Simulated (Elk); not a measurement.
## Energy of MgSi along an even scaling of the cell

System: MgSi (2 atoms in the cell).
Method: Kohn-Sham DFT of a periodic cell, PBEsol, APW+lo converged, no spin polarisation (Elk 11.2.3 (patched build)).

The 6 runs differ only in the geometry, by an even scaling of the cell at fixed fractional positions. The structure derives from a Materials Project entry.

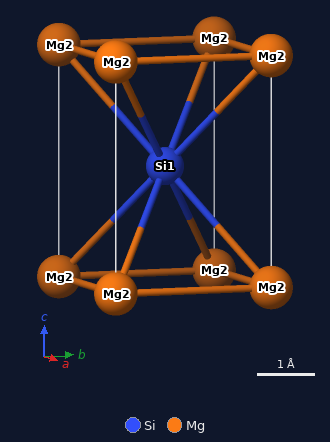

Figure 1. The structure of run 4 (ball-and-stick view of the cell of the calculation, seen slightly off an axis; atoms are numbered from 1 in the order of the input). An atom can appear more than once, as a periodic image.

## The input (elk.in) of run 4
```
tasks
  0

xctype
  22

rgkmax
  10.0

gmaxvr
  20.0

lmaxapw
  10

lmaxo
  10

nrmtscf
  1.5

nxlo
  2

lorbcnd
  .true.

nempty
  8

epspot
  1e-06

epsengy
  1e-05

maxscl
  120

stype
  3

swidth
  0.001837466

tforce
  .true.

sppath
  './'

avec
  5.53246698531 0.00000000000 0.00000000000
  0.00000000000 5.53246698531 0.00000000000
  0.00000000000 0.00000000000 7.80570803144

atoms
  2
  'Si.in'
  1
  0.5000000000 0.5000000000 0.5000000000   0.000 0.000 0.000
  'Mg.in'
  1
  0.0000000000 0.0000000000 0.0000000000   0.000 0.000 0.000

ngridk
  9 9 7
```

## Species file Si.in of run 4
```
 'Si'                                       : spsymb
 'silicon'                                  : spname
  -14.0000                                  : spzn
   51196.73458                              : spmass
  0.534522E-06    2.2000    46.0261    400    : rminsp, rmt, rmaxsp, nrmt
   7                                        : nstsp
   1   0   1   2.00000  T                   : nsp, lsp, ksp, occsp, spcore
   2   0   1   2.00000  T
   2   1   1   2.00000  T
   2   1   2   4.00000  T
   3   0   1   2.00000  F
   3   1   1   1.00000  F
   3   1   2   1.00000  F
   1                                        : apword
    0.1500   0  F                           : apwe0, apwdm, apwve
   0                                        : nlx
  3    : nlorb
   0   2                                    : lorbl, lorbord
    0.1500   0  F                           : lorbe0, lorbdm, lorbve
    0.1500   1  F
   1   2                                    : lorbl, lorbord
    0.1500   0  F                           : lorbe0, lorbdm, lorbve
    0.1500   1  F
   2   2
    0.3000   0  F
    0.3000   1  F
```

## Species file Mg.in of run 4
```
 'Mg'                                       : spsymb
 'magnesium'                                : spname
  -12.0000                                  : spzn
   44305.30466                              : spmass
  0.577350E-06    2.2000    43.7580    400    : rminsp, rmt, rmaxsp, nrmt
   5                                        : nstsp
   1   0   1   2.00000  T                   : nsp, lsp, ksp, occsp, spcore
   2   0   1   2.00000  F
   2   1   1   2.00000  F
   2   1   2   4.00000  F
   3   0   1   2.00000  F
   1                                        : apword
    0.1500   0  F                           : apwe0, apwdm, apwve
   0                                        : nlx
  5    : nlorb
   0   2                                    : lorbl, lorbord
    0.1500   0  F                           : lorbe0, lorbdm, lorbve
    0.1500   1  F
   1   2                                    : lorbl, lorbord
    0.1500   0  F                           : lorbe0, lorbdm, lorbve
    0.1500   1  F
   0   2                                    : lorbl, lorbord
    0.1500   0  F                           : lorbe0, lorbdm, lorbve
   -2.9139   0  T
   1   2                                    : lorbl, lorbord
    0.1500   0  F                           : lorbe0, lorbdm, lorbve
   -1.7134   0  T
   2   2
    0.3000   0  F
    0.3000   1  F
```

Command:
```bash
OMP_NUM_THREADS=2 elk
```

Lattice vectors (Å) and fractional positions of run 4:
```
   2.927655    0.000000    0.000000
   0.000000    2.927655    0.000000
   0.000000    0.000000    4.130603
Si  0.500000  0.500000  0.500000
Mg  0.000000  0.000000  0.000000
```

Run 5 differs from it as follows:
```diff
-  5.53246698531 0.00000000000 0.00000000000
-  0.00000000000 5.53246698531 0.00000000000
-  0.00000000000 0.00000000000 7.80570803144
+  5.56839310233 0.00000000000 0.00000000000
+  0.00000000000 5.56839310233 0.00000000000
+  0.00000000000 0.00000000000 7.85639586747
```

## Results, with one run withheld

| run | volume per atom (Å³) | free energy per atom, from the lowest run given (meV) |
| --- | --- | --- |
| 1 | 16.314 | 5.07 |
| 2 | 16.661 | 0.94 |
| 3 | 17.008 | 0.00 |
| 4 | 17.702 | 6.48 |
| 5 | 18.049 | ? |
| 6 | 18.396 | 22.33 |

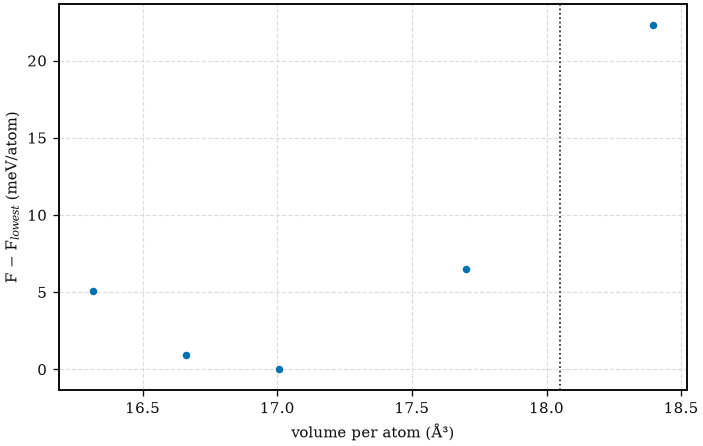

Figure 2. Free energy per atom of the runs given; the dotted line marks run 5.

Estimate the energy of run 5 from the others.

A cubic polynomial in V^(−2/3) (the Birch–Murnaghan form), fitted to the 5 runs given, misses them by under 0.01 meV per atom. With x = V^(−2/3) − 0.15014 Å⁻², it reads F = 0.67568 − 996.94 x + 3.4178e+05 x² + 1.2109e+05 x³ (meV per atom). At run 5 it gives 13.35 meV per atom, and the run itself gives 13.35. The fit has its minimum at 16.942 Å³ per atom, where V d²F/dV² gives 66.1 GPa. Cell shape and fractional positions are held, so this is the stiffness under even scaling; the relaxed bulk modulus wasn't computed.

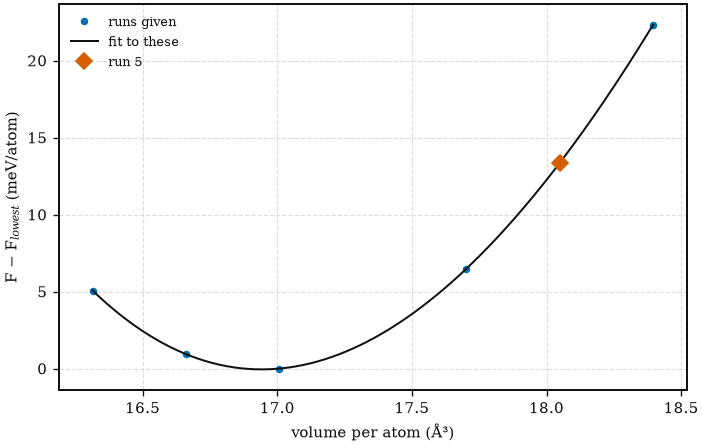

Figure 3. The fit and the withheld run.

## End of the output (run 5)
```
[...]
 core                        :    12.00000000
 valence                     :    14.00000000
 interstitial                :    3.428077356
 muffin-tins (core leakage)
  species : 1 (Si)
   atom 1                    :    12.07159569     (  0.1319397246E-02)
  species : 2 (Mg)
   atom 1                    :    10.50032696     ( -0.3406489086E-06)
 total in muffin-tins        :    22.57192264
 total calculated charge     :    25.99868083
 total charge                :    26.00000000
 error                       :   0.1319169280E-02

┌──────────────────────────────┐
│ Self-consistent loop stopped │
└──────────────────────────────┘

Warning : core states of species 1 leak from the muffin-tin :   0.1319397246E-02

Wrote STATE.OUT

Warning : forces can be off the total's slope at a low rgkmax or by a GGA

Forces :
 species :    1 (Si)
  atom :    1
   Hellmann-Feynman          :     0.00000000    0.00000000    0.00000000
   IBS                       :     0.00000000    0.00000000    0.00000000
   total force               :     0.00000000    0.00000000    0.00000000
   total magnitude           :     0.00000000
 species :    2 (Mg)
  atom :    1
   Hellmann-Feynman          :    -0.00000000    0.00000000    0.00000000
   IBS                       :     0.00000000   -0.00000000    0.00000000
   total force               :    -0.00000000   -0.00000000    0.00000000
   total magnitude           :     0.00000000
```

Warnings of the run: core states of species 1 leak from the muffin-tin; forces can be off the total's slope: 2 to 8 per cent in diamond at rgkmax 7 and under, 4e-4 Ha/bohr in iron by PBE: check them with a larger rgkmax.

Timing: 6 timed runs behind this (PBEsol equation of state; inputs of 2 atoms) took 78 to 99 s of wall time each (median 92 s), on 2 threads of Arm Neoverse V1. The hosts were shared with other jobs.
